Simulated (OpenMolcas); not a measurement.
Multiconfigurational calculation for Ni⁴⁺

- system: Ni⁴⁺, among 6 point charges of −2.2 e at 1.99 Å, trigonal antiprism (D3d), axial distortion 0.93, whose field is part of the energies.
- method: state-averaged SS-CASPT2, IPEA shift 0.25, imaginary shift 0.1 hartree, closed shells 3s 3p correlated, active space 6 electrons in the shell 3d, basis ANO-RCC-VDZP, DKH2 scalar Hamiltonian, spin-orbit coupling by RASSI with atomic mean-field integrals (OpenMolcas)

Input:
```
&GATEWAY
Coord
1

Ni 0.0 0.0 0.0
Basis=ANO-RCC-VDZP
Group=XYZ
NoMove
AngMom=0.0 0.0 0.0
AMFI
XField
3 Angstrom 0
0.000000 1.544423 1.254934 -2.200000
1.337509 -0.772211 1.254934 -2.200000
1.337509 0.772211 -1.254934 -2.200000
&SEWARD
&RASSCF
FileOrb=start.orb
Symmetry=1
Spin=5
nActEl=6 0 0
Inactive=3 6
Ras2=5 0
CIRoot=5 5 1
SDav=5
CIMx=300
Iter=120 100
PrWF=0.3
OrbListing=Nothing
MaxOrb=0
>>> COPY $Project.JobIph JOB001
&RASSCF
FileOrb=start.orb
Symmetry=1
Spin=3
nActEl=6 0 0
Inactive=3 6
Ras2=5 0
CIRoot=45 45 1
SDav=45
CIMx=300
Iter=120 100
PrWF=0.3
OrbListing=Nothing
MaxOrb=0
>>> COPY $Project.JobIph JOB002
&RASSCF
FileOrb=start.orb
Symmetry=1
Spin=1
nActEl=6 0 0
Inactive=3 6
Ras2=5 0
CIRoot=50 50 1
SDav=50
CIMx=300
Iter=120 100
PrWF=0.3
OrbListing=Nothing
MaxOrb=0
>>> COPY $Project.JobIph JOB003
&RASSI
NrOfJobIphs=3 5 45 50
1 2 3 4 5
1 2 3 4 5 6 7 8 9 10 11 12 13 14 15 16 17 18 19 20 21 22 23 24 25 26 27
28 29 30 31 32 33 34 35 36 37 38 39 40 41 42 43 44 45
1 2 3 4 5 6 7 8 9 10 11 12 13 14 15 16 17 18 19 20 21 22 23 24 25 26 27
28 29 30 31 32 33 34 35 36 37 38 39 40 41 42 43 44 45 46 47 48 49 50
IphNames
JOB001
JOB002
JOB003
EJob
SpinOrbit
DIPRint=1.0
SOCoupling=1000.0
Subsets=2
Property=9
'ANGMOM' 1 'ANGMOM' 2 'ANGMOM' 3 'MLTPL  1' 1 'MLTPL  1' 2 'MLTPL  1' 3
'AMFI' 1 'AMFI' 2 'AMFI' 3
SOProperty=3
'ANGMOM' 1 'ANGMOM' 2 'ANGMOM' 3
>>> COPY JOB001 $Project.JobIph
&CASPT2
Multistate=5 1 2 3 4 5
NoMult
Frozen=2 3
IPEA=0.25
Imaginary=0.1
MaxIter=60
WThr=0.0 0.3 0.05
PrWF=0.5
NoMix
>>> COPY JOB002 $Project.JobIph
&CASPT2
Multistate=45 1 2 3 4 5 6 7 8 9 10 11 12 13 14 15 16 17 18 19 20 21 22
23 24 25 26 27 28 29 30 31 32 33 34 35 36 37 38 39 40 41 42 43 44 45
NoMult
Frozen=2 3
IPEA=0.25
Imaginary=0.1
MaxIter=60
WThr=0.0 0.3 0.05
PrWF=0.5
NoMix
>>> COPY JOB003 $Project.JobIph
&CASPT2
Multistate=50 1 2 3 4 5 6 7 8 9 10 11 12 13 14 15 16 17 18 19 20 21 22
23 24 25 26 27 28 29 30 31 32 33 34 35 36 37 38 39 40 41 42 43 44 45 46
47 48 49 50
NoMult
Frozen=2 3
IPEA=0.25
Imaginary=0.1
MaxIter=60
WThr=0.0 0.3 0.05
PrWF=0.5
NoMix
```

The file start.orb holds starting orbitals from an earlier step. A driver script formed the levels outside the program, from RASSI's spin-orbit matrix and the CASPT2 energies (for multi-state variants, the effective Hamiltonian), averaged over the components of each term or state. The log and the time are those of the CASPT2 step.

Hardware: 1 CPU thread, shared host.

Output (extracts):
```
--- CASPT2 ---
Orbital specifications:
      -----------------------

      Symmetry species                           1   2
                                                ag  au
      Frozen orbitals                            2   3
      Inactive orbitals                          1   3
      Active orbitals                            5   0
      Secondary orbitals                         7  13
      Deleted orbitals                           0   0
      Number of basis functions                 15  19
Type of calculation                        SS-CASPT2
      Fock operator                              state-specific
      IPEA shift                                 0.25
      Real shift                                 0.00
      Imaginary shift                            0.10
      The input orbitals will be transformed to quasi-canonical
Reference energy:       -1529.0529553535
      E2 (Non-variational):      -0.2962181627
      Shift correction:          -0.0000527871
      E2 (Variational):          -0.2962709498
      Total energy:           -1529.3492263033
      Residual norm:              0.0000005499
      Reference weight:           0.96470
      Contributions to the CASPT2 correlation energy
      Active & Virtual Only:         -0.0851514629
      One Inactive Excited:          -0.1475386720
      Two Inactive Excited:          -0.0635280278
Reference energy:       -1529.0529553408
      E2 (Non-variational):      -0.2963176443
      Shift correction:          -0.0000529228
      E2 (Variational):          -0.2963705671
      Total energy:           -1529.3493259078
      Residual norm:              0.0000005562
      Reference weight:           0.96466
      Contributions to the CASPT2 correlation energy
      Active & Virtual Only:         -0.0852000522
      One Inactive Excited:          -0.1475602371
      Two Inactive Excited:          -0.0635573550
::    CASPT2 Root  1     Total energy:  -1529.34922630
::    CASPT2 Root  2     Total energy:  -1529.34932591
::    CASPT2 Root  3     Total energy:  -1529.33772775
::    CASPT2 Root  4     Total energy:  -1529.32952656
::    CASPT2 Root  5     Total energy:  -1529.32944873
--- CASPT2 ---
Orbital specifications:
      -----------------------

      Symmetry species                           1   2
                                                ag  au
      Frozen orbitals                            2   3
      Inactive orbitals                          1   3
      Active orbitals                            5   0
      Secondary orbitals                         7  13
      Deleted orbitals                           0   0
      Number of basis functions                 15  19
Type of calculation                        SS-CASPT2
      Fock operator                              state-specific
      IPEA shift                                 0.25
      Real shift                                 0.00
      Imaginary shift                            0.10
      The input orbitals will be transformed to quasi-canonical
Reference energy:       -1528.9200680792
      E2 (Non-variational):      -0.3000490295
      Shift correction:          -0.0000520929
      E2 (Variational):          -0.3001011224
      Total energy:           -1529.2201692016
      Residual norm:              0.0000001478
      Reference weight:           0.96447
      Contributions to the CASPT2 correlation energy
      Active & Virtual Only:         -0.0847429915
      One Inactive Excited:          -0.1556886739
      Two Inactive Excited:          -0.0596173641
Reference energy:       -1528.9200680747
      E2 (Non-variational):      -0.3000655563
      Shift correction:          -0.0000521307
      E2 (Variational):          -0.3001176870
      Total energy:           -1529.2201857616
      Residual norm:              0.0000001485
      Reference weight:           0.96446
      Contributions to the CASPT2 correlation energy
      Active & Virtual Only:         -0.0847443151
      One Inactive Excited:          -0.1557191961
      Two Inactive Excited:          -0.0596020451
::    CASPT2 Root  1     Total energy:  -1529.22016920
::    CASPT2 Root  2     Total energy:  -1529.22018576
::    CASPT2 Root  3     Total energy:  -1529.21974345
::    CASPT2 Root  4     Total energy:  -1529.21574728
::    CASPT2 Root  5     Total energy:  -1529.21535997
::    CASPT2 Root  6     Total energy:  -1529.21544390
::    CASPT2 Root  7     Total energy:  -1529.21448883
::    CASPT2 Root  8     Total energy:  -1529.21073907
::    CASPT2 Root  9     Total energy:  -1529.21075708
::    CASPT2 Root 10     Total energy:  -1529.20739275
::    CASPT2 Root 11     Total energy:  -1529.20745088
::    CASPT2 Root 12     Total energy:  -1529.21595994
::    CASPT2 Root 13     Total energy:  -1529.21237722
::    CASPT2 Root 14     Total energy:  -1529.21232385
::    CASPT2 Root 15     Total energy:  -1529.20229249
::    CASPT2 Root 16     Total energy:  -1529.20072282
::    CASPT2 Root 17     Total energy:  -1529.20069512
::    CASPT2 Root 18     Total energy:  -1529.19924997
::    CASPT2 Root 19     Total energy:  -1529.19872114
::    CASPT2 Root 20     Total energy:  -1529.19872997
::    CASPT2 Root 21     Total energy:  -1529.19393101
::    CASPT2 Root 22     Total energy:  -1529.18820132
::    CASPT2 Root 23     Total energy:  -1529.18827638
::    CASPT2 Root 24     Total energy:  -1529.18704225
::    CASPT2 Root 25     Total energy:  -1529.17967056
::    CASPT2 Root 26     Total energy:  -1529.17984223
::    CASPT2 Root 27     Total energy:  -1529.17401746
::    CASPT2 Root 28     Total energy:  -1529.17407573
::    CASPT2 Root 29     Total energy:  -1529.17400362
::    CASPT2 Root 30     Total energy:  -1529.17371035
--- CASPT2 ---
Orbital specifications:
      -----------------------

      Symmetry species                           1   2
                                                ag  au
      Frozen orbitals                            2   3
      Inactive orbitals                          1   3
      Active orbitals                            5   0
      Secondary orbitals                         7  13
      Deleted orbitals                           0   0
      Number of basis functions                 15  19
Type of calculation                        SS-CASPT2
      Fock operator                              state-specific
      IPEA shift                                 0.25
      Real shift                                 0.00
      Imaginary shift                            0.10
      The input orbitals will be transformed to quasi-canonical
Reference energy:       -1528.8620852487
      E2 (Non-variational):      -0.2960139911
      Shift correction:          -0.0000484884
      E2 (Variational):          -0.2960624795
      Total energy:           -1529.1581477281
      Residual norm:              0.0000000560
      Reference weight:           0.96583
      Contributions to the CASPT2 correlation energy
      Active & Virtual Only:         -0.0833648387
      One Inactive Excited:          -0.1541496694
      Two Inactive Excited:          -0.0584994829
Reference energy:       -1528.8578046120
      E2 (Non-variational):      -0.2992182118
      Shift correction:          -0.0000512649
      E2 (Variational):          -0.2992694766
      Total energy:           -1529.1570740886
      Residual norm:              0.0000001042
      Reference weight:           0.96479
      Contributions to the CASPT2 correlation energy
      Active & Virtual Only:         -0.0836035105
      One Inactive Excited:          -0.1594594625
      Two Inactive Excited:          -0.0561552388
::    CASPT2 Root  1     Total energy:  -1529.15814773
::    CASPT2 Root  2     Total energy:  -1529.15707409
::    CASPT2 Root  3     Total energy:  -1529.15715007
::    CASPT2 Root  4     Total energy:  -1529.15459600
::    CASPT2 Root  5     Total energy:  -1529.15166072
::    CASPT2 Root  6     Total energy:  -1529.15158703
::    CASPT2 Root  7     Total energy:  -1529.15036466
::    CASPT2 Root  8     Total energy:  -1529.14737969
::    CASPT2 Root  9     Total energy:  -1529.14727744
::    CASPT2 Root 10     Total energy:  -1529.14089562
::    CASPT2 Root 11     Total energy:  -1529.14101653
::    CASPT2 Root 12     Total energy:  -1529.14024687
::    CASPT2 Root 13     Total energy:  -1529.14024886
::    CASPT2 Root 14     Total energy:  -1529.14449435
::    CASPT2 Root 15     Total energy:  -1529.14030876
::    CASPT2 Root 16     Total energy:  -1529.14027019
::    CASPT2 Root 17     Total energy:  -1529.14038098
::    CASPT2 Root 18     Total energy:  -1529.13577330
::    CASPT2 Root 19     Total energy:  -1529.13564277
::    CASPT2 Root 20     Total energy:  -1529.12967809
::    CASPT2 Root 21     Total energy:  -1529.12979993
::    CASPT2 Root 22     Total energy:  -1529.13063272
::    CASPT2 Root 23     Total energy:  -1529.12128688
::    CASPT2 Root 24     Total energy:  -1529.11577312
::    CASPT2 Root 25     Total energy:  -1529.11495643
::    CASPT2 Root 26     Total energy:  -1529.11505393
::    CASPT2 Root 27     Total energy:  -1529.10401435
::    CASPT2 Root 28     Total energy:  -1529.10392045
::    CASPT2 Root 29     Total energy:  -1529.07292933
::    CASPT2 Root 30     Total energy:  -1529.06939540
```

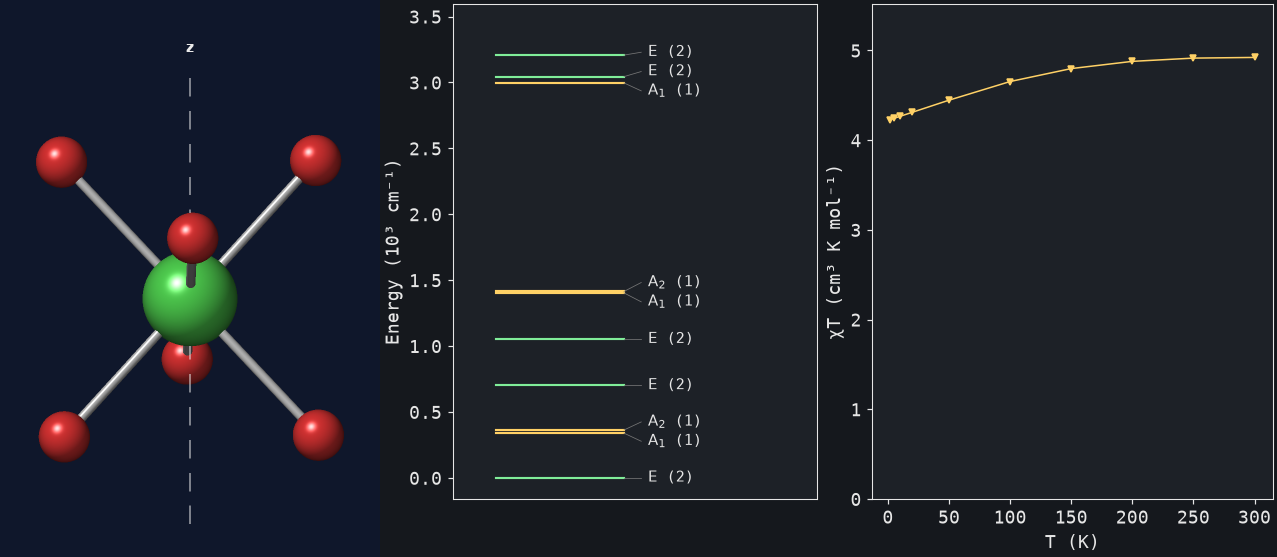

Figure 1. Ni⁴⁺ (3d⁶) among 6 point charges of −2.2 e at 1.99 Å, arranged as: trigonal antiprism (D3d), axial distortion 0.93, with its levels and susceptibility. Labels give the representation in O, Td, D4 or D3 as the site allows (double group for half-integer spin) where it could be assigned and, in brackets, the degeneracy; spin-free states, where drawn, share the zero of the spin-orbit levels. Powder susceptibility by Van Vleck's formula. The ground level is E, doubly degenerate, 100 % from states of spin multiplicity 5. Its principal g values are 0.00, 0.00 and 11.62, easy-axis. The next level lies at 339 cm⁻¹ (A₁). χT is 4.23 cm³ K mol⁻¹ at 2 K and 4.92 at 300 K, an effective moment of 6.28 μB.

Results in brief:

- outcome: converged
- energy of the lowest spin-free term: −1529.34928 hartree
- energy of the lowest spin-orbit level: −1529.35319 hartree
- CASPT2 correlation energy: −0.2963 hartree
- largest spread among components of a term: 72.6 cm⁻¹
- lowest reference weight: 0.956
- wall time: 9.2 s

Remarks:

The components of ¹E, which symmetry makes degenerate, are split by 73 cm⁻¹ in CASPT2. This is an artefact; the levels of such states rest on averages and are uncertain by about as much. To bear in mind: point charges lack covalency, field too small at true ligand charges; small active space favours high spin, ground spin may be wrong.
